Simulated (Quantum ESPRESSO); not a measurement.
**Projected density of states of magnetic GdMg3**

Wanted: the exchange-split electronic structure of GdMg3.

Calculated with Quantum ESPRESSO 7.5; PBE with U = 3.6 eV on Gd f (atomic projectors); plane waves with SSSP 1.3 efficiency PBE potentials, no spin-orbit coupling.

**1. Set-up**

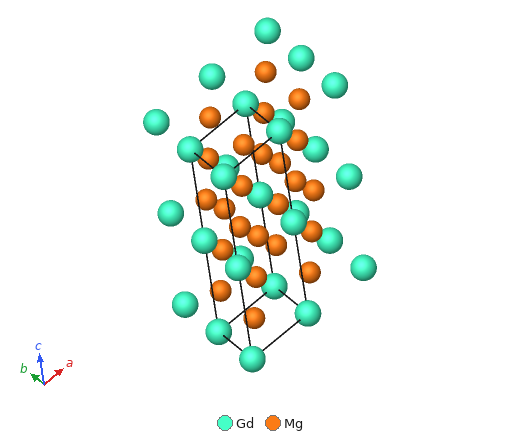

The cell as given, slightly off an axis (gadolinium teal, magnesium orange). 2×2×1 cells are drawn. Some periodic images of atoms are drawn too.

The cell comes from the Crystallography Open Database.

**2. The magnetic state**

This state came out lowest in a comparison of starts that is told elsewhere.

Input file pw.in:

```
&CONTROL
  calculation = 'scf'
  prefix = 'pwscf'
  outdir = './tmp'
  pseudo_dir = './pseudo'
  disk_io = 'low'
/
&SYSTEM
  ibrav = 0
  celldm(1) = 8
  nat = 8
  ntyp = 3
  ecutwfc = 50
  ecutrho = 400
  nbnd = 39
  occupations = 'smearing'
  smearing = 'fd'
  degauss = 0.00999582
  nspin = 2
  starting_magnetization(1) = 0.3889
  starting_magnetization(2) = -0.3889
  starting_magnetization(3) = 0
/
&ELECTRONS
  conv_thr = 1.6d-08
  electron_maxstep = 150
  mixing_beta = 0.3
/
ATOMIC_SPECIES
Gd1   157.2500 Gd.paw.z_18.atompaw.wentzcovitch.v1.2.upf
Gd2   157.2500 Gd.paw.z_18.atompaw.wentzcovitch.v1.2.upf
Mg     24.3050 Mg.pbe-n-kjpaw_psl.0.3.0.UPF
CELL_PARAMETERS alat
   0.0000000000000    0.8633686231884    0.8633686231884
   0.8633686231884    0.0000000000000    0.8633686231884
   1.7267372463768    1.7267372463768    0.0000000000000
ATOMIC_POSITIONS crystal
Gd1     0.0000000000    0.0000000000    0.0000000000
Gd2     0.0000000000    0.0000000000    0.5000000000
Mg      0.5000000000    0.5000000000    0.2500000000
Mg      0.5000000000    0.5000000000    0.7500000000
Mg      0.2500000000    0.2500000000    0.1250000000
Mg      0.2500000000    0.2500000000    0.6250000000
Mg      0.7500000000    0.7500000000    0.3750000000
Mg      0.7500000000    0.7500000000    0.8750000000
K_POINTS automatic
6 6 3 0 0 0
HUBBARD {atomic}
U Gd1-4f 3.6000
U Gd2-4f 3.6000
```

Command:

```console
$ OMP_NUM_THREADS=1 mpirun -n 4 pw.x -nk 4 -in pw.in > pw.out
```

Log:

```text
Program PWSCF v.7.5 starts

     file Gd.paw.z_18.atompaw.wentzcovitch.v1.2.upf: wavefunction(s)  6S 0P 5D 0D 4F 0F renormalized
     file Gd.paw.z_18.atompaw.wentzcovitch.v1.2.upf: wavefunction(s)  6S 0P 5D 0D 4F 0F renormalized
     file Mg.pbe-n-kjpaw_psl.0.3.0.UPF: wavefunction(s)  3S renormalized
     Message from routine setup:
     using ibrav=0 with symmetry is DISCOURAGED, use correct ibrav instead

     K-points division:     npool     =       4
     Subspace diagonalization in iterative solution of the eigenvalue problem:

     bravais-lattice index     =            0
     lattice parameter (alat)  =       8.0000  a.u.
     unit-cell volume          =    1318.0101 (a.u.)^3
     number of atoms/cell      =            8
     number of atomic types    =            3
     number of electrons       =        48.00
     number of Kohn-Sham states=           39
     kinetic-energy cutoff     =      50.0000  Ry
     charge density cutoff     =     400.0000  Ry
     scf convergence threshold =      1.6E-08
     mixing beta               =       0.3000
     number of iterations used =            8  plain     mixing
     Exchange-correlation= SLA  PW   PBX  PBC
                           (   1   4   3   4   0   0   0)
     Hubbard projectors: atomic
     Hubbard parameters of DFT+U (Dudarev formulation) in eV:
     U(Gd1-4f) =  3.6000
     U(Gd2-4f) =  3.6000

     Internal variables: lda_plus_u =T, lda_plus_u_kind = 0

     Internal variables: orbital_resolved =F, hub_pot_fix =F, apply_U = F

     celldm(1)=   8.000000  celldm(2)=   0.000000  celldm(3)=   0.000000
     celldm(4)=   0.000000  celldm(5)=   0.000000  celldm(6)=   0.000000

     crystal axes: (cart. coord. in units of alat)
               a(1) = (   0.000000   0.863369   0.863369 )
               a(2) = (   0.863369   0.000000   0.863369 )
               a(3) = (   1.726737   1.726737   0.000000 )

     reciprocal axes: (cart. coord. in units 2 pi/alat)
               b(1) = ( -0.579127  0.579127  0.579127 )
               b(2) = (  0.579127 -0.579127  0.579127 )
               b(3) = (  0.289563  0.289563 -0.289563 )

     PseudoPot. # 1 for Gd read from file:
     Gd.paw.z_18.atompaw.wentzcovitch.v1.2.upf
     Pseudo is Projector augmented-wave + core cor, Zval = 18.0

     PseudoPot. # 2 for Gd read from file:
     Gd.paw.z_18.atompaw.wentzcovitch.v1.2.upf
     Pseudo is Projector augmented-wave + core cor, Zval = 18.0

     PseudoPot. # 3 for Mg read from file:
     Mg.pbe-n-kjpaw_psl.0.3.0.UPF
     Pseudo is Projector augmented-wave + core cor, Zval =  2.0

     atomic species   valence    mass     pseudopotential
     Gd1              18.00   157.25000     Gd( 1.00)
     Gd2              18.00   157.25000     Gd( 1.00)
     Mg                2.00    24.30500     Mg( 1.00)

     Starting magnetic structure
     atomic species   magnetization
     Gd1             0.389
     Gd2            -0.389
     Mg              0.000

     12 Sym. Ops., with inversion, found

   Cartesian axes

     site n.     atom                  positions (alat units)
         1        Gd1    tau(   1) = (   0.0000000   0.0000000   0.0000000  )
         2        Gd2    tau(   2) = (   0.8633686   0.8633686   0.0000000  )
         3        Mg     tau(   3) = (   0.8633686   0.8633686   0.8633686  )
         4        Mg     tau(   4) = (   1.7267372   1.7267372   0.8633686  )
         5        Mg     tau(   5) = (   0.4316843   0.4316843   0.4316843  )
         6        Mg     tau(   6) = (   1.2950529   1.2950529   0.4316843  )
         7        Mg     tau(   7) = (   1.2950529   1.2950529   1.2950529  )
         8        Mg     tau(   8) = (   2.1584216   2.1584216   1.2950529  )

     number of k points=    16  Fermi-Dirac smearing, width (Ry)=  0.0100
                       cart. coord. in units 2pi/alat
        k(    1) = (   0.0000000   0.0000000   0.0000000), wk =   0.0092593
        k(    2) = (   0.0965212   0.0965212  -0.0965212), wk =   0.0185185
        k(    3) = (   0.0965212  -0.0965212   0.0965212), wk =   0.0555556
        k(    4) = (   0.1930423   0.0000000  -0.0000000), wk =   0.0555556
        k(    5) = (  -0.0000000  -0.1930423   0.1930423), wk =   0.0555556
        [... 11 further k-points ...]

     Dense  grid:   178157 G-vectors     FFT dimensions: (  64,  64, 125)

     Smooth grid:    62693 G-vectors     FFT dimensions: (  45,  45,  90)

     Generating pointlists ...
     new r_m :   0.3084 (alat units)  2.4674 (a.u.) for type    1
     new r_m :   0.3084 (alat units)  2.4674 (a.u.) for type    2
     new r_m :   0.3084 (alat units)  2.4674 (a.u.) for type    3

     Initial potential from superposition of free atoms

     starting charge      47.9841, renormalised to      48.0000

     STARTING HUBBARD OCCUPATIONS:

     =================== HUBBARD OCCUPATIONS ===================
     ------------------------ ATOM    1 ------------------------
     Tr[ns(  1)] (up, down, total) =   7.00000  0.00000  7.00000
     Atomic magnetic moment for atom   1 =   7.00000
     [... lines left out ...]
     ------------------------ ATOM    2 ------------------------
     Tr[ns(  2)] (up, down, total) =   0.00000  7.00000  7.00000
     Atomic magnetic moment for atom   2 =  -7.00000
     [... lines left out ...]
     Number of occupied Hubbard levels =   14.0000

     Atomic wfc used for Hubbard projectors are NOT orthogonalized

     Starting wfcs are   88 randomized atomic wfcs
     Checking if some PAW data can be deallocated...

     Self-consistent Calculation

     iteration #  1     ecut=    50.00 Ry     beta= 0.30
     Davidson diagonalization with overlap
     ethr =  1.00E-02,  avg # of iterations =  2.3

     =================== HUBBARD OCCUPATIONS ===================
     ------------------------ ATOM    1 ------------------------
     Tr[ns(  1)] (up, down, total) =   7.01034  0.69711  7.70745
     Atomic magnetic moment for atom   1 =   6.31323
     [... lines left out ...]
     ------------------------ ATOM    2 ------------------------
     Tr[ns(  2)] (up, down, total) =   0.17957  7.01011  7.18967
     Atomic magnetic moment for atom   2 =  -6.83054
     [... lines left out ...]
     Number of occupied Hubbard levels =   14.8971

     total energy              =   -1569.28160342 Ry
     estimated scf accuracy    <       0.73205792 Ry

     total magnetization       =    -0.49 Bohr mag/cell
     absolute magnetization    =    15.60 Bohr mag/cell

     iteration #  2     ecut=    50.00 Ry     beta= 0.30
     Davidson diagonalization with overlap
     ethr =  1.53E-03,  avg # of iterations =  5.4

     total energy              =   -1569.51998275 Ry
     estimated scf accuracy    <       0.87274116 Ry

     total magnetization       =    -0.25 Bohr mag/cell
     absolute magnetization    =    15.96 Bohr mag/cell

     [... further iterations left out ...]

     iteration # 25     ecut=    50.00 Ry     beta= 0.30
     Davidson diagonalization with overlap
     ethr =  1.02E-10,  avg # of iterations = 12.0

     total energy              =   -1569.75474392 Ry
     estimated scf accuracy    <       0.00000003 Ry

     total magnetization       =    -0.00 Bohr mag/cell
     absolute magnetization    =    15.64 Bohr mag/cell

     iteration # 26     ecut=    50.00 Ry     beta= 0.30
     Davidson diagonalization with overlap
     ethr =  5.33E-11,  avg # of iterations =  3.6

     Magnetic moment per site  (integrated on atomic sphere of radius R)
     atom   1 (R=0.308)  charge= 15.8497  magn=  7.2786
     atom   2 (R=0.308)  charge= 15.8498  magn= -7.2787
     atom   3 (R=0.308)  charge=  1.0479  magn=  0.0000
     atom   4 (R=0.308)  charge=  1.0479  magn=  0.0000
     atom   5 (R=0.308)  charge=  1.1420  magn=  0.0045
     atom   6 (R=0.308)  charge=  1.1419  magn= -0.0045
     atom   7 (R=0.308)  charge=  1.1419  magn= -0.0045
     atom   8 (R=0.308)  charge=  1.1420  magn=  0.0045

     End of self-consistent calculation

     =================== HUBBARD OCCUPATIONS ===================
     ------------------------ ATOM    1 ------------------------
     Tr[ns(  1)] (up, down, total) =   7.01096  0.01950  7.03046
     Atomic magnetic moment for atom   1 =   6.99146
     [... lines left out ...]
     ------------------------ ATOM    2 ------------------------
     Tr[ns(  2)] (up, down, total) =   0.01950  7.01096  7.03046
     Atomic magnetic moment for atom   2 =  -6.99147
     [... lines left out ...]
     Number of occupied Hubbard levels =   14.0609

     [... lines left out ...]
     the Fermi energy is     6.6775 ev

!    total energy              =   -1569.75474395 Ry
     total all-electron energy =     -3772.079996 Ry
     estimated scf accuracy    <          3.9E-09 Ry
     smearing contrib. (-TS)   =      -0.01631424 Ry
     internal energy E=F+TS    =   -1569.73842971 Ry

     The total energy is F=E-TS. E is the sum of the following terms:
     one-electron contribution =    -321.62821225 Ry
     hartree contribution      =     181.96788988 Ry
     xc contribution           =     -56.87324100 Ry
     ewald contribution        =    -254.23700777 Ry
     Hubbard energy            =       0.00223530 Ry
     one-center paw contrib.   =   -1118.97009386 Ry

     total magnetization       =    -0.00 Bohr mag/cell
     absolute magnetization    =    15.64 Bohr mag/cell

     convergence has been achieved in  26 iterations

=------------------------------------------------------------------------------=
   JOB DONE.
=------------------------------------------------------------------------------=
```

Elapsed: 5.3 min, on 4 MPI ranks of Intel Xeon 6975P-C (Granite Rapids), shared host; peak memory 2.5 GiB; 21 min of CPU time.

Spin moment in the atom's sphere by atom:

| atom | spin moment in the atom's sphere (μB) |
| --- | --- |
| Gd1 | 7.28 |
| Gd2 | -7.28 |
| Mg3 | 0.00 |
| Mg4 | 0.00 |
| Mg5 | 0.00 |
| Mg6 | 0.00 |
| Mg7 | 0.00 |
| Mg8 | 0.00 |

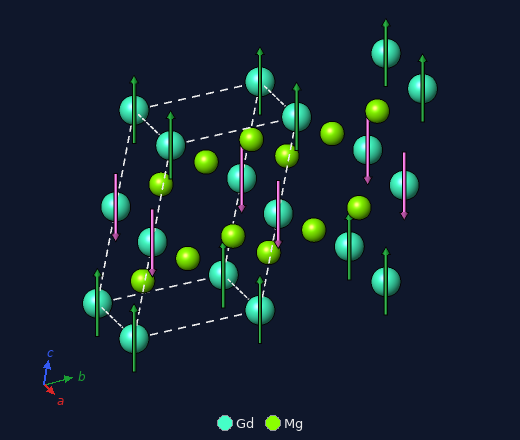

Spin moment in the atom's sphere as arrows, the longest 7.28 μB. Up and down stand for the sign. Arrows give size and sign along the axis of quantisation, drawn up and down the page. The two directions have two colours. 1×2×1 cells are drawn. Some periodic images of atoms are drawn too.

This step gave:

* smearing term TS: 0.2220 eV
* magnetization: 0 μB
* absolute magnetization: 15.64 μB
* final state: antiferromagnetic

[end of part 1 of 2]

[Logs and program files are shortened in this print: banners, set-up blocks, solver, clock and traceback lines can be left out without a mark of their own.]

[Logs are printed without paths, hosts, clocks, repeated set-up lines and the standing remarks that a program may print on its own settings, such as how far it seeks lower states.]

[Hosts, paths, dates, database ids (printed as entryN), source tags and the programs' standing remarks are cut or masked in the printed files.]

[Where a cell is said to come from a database of computed structures, the database is the Materials Project.]
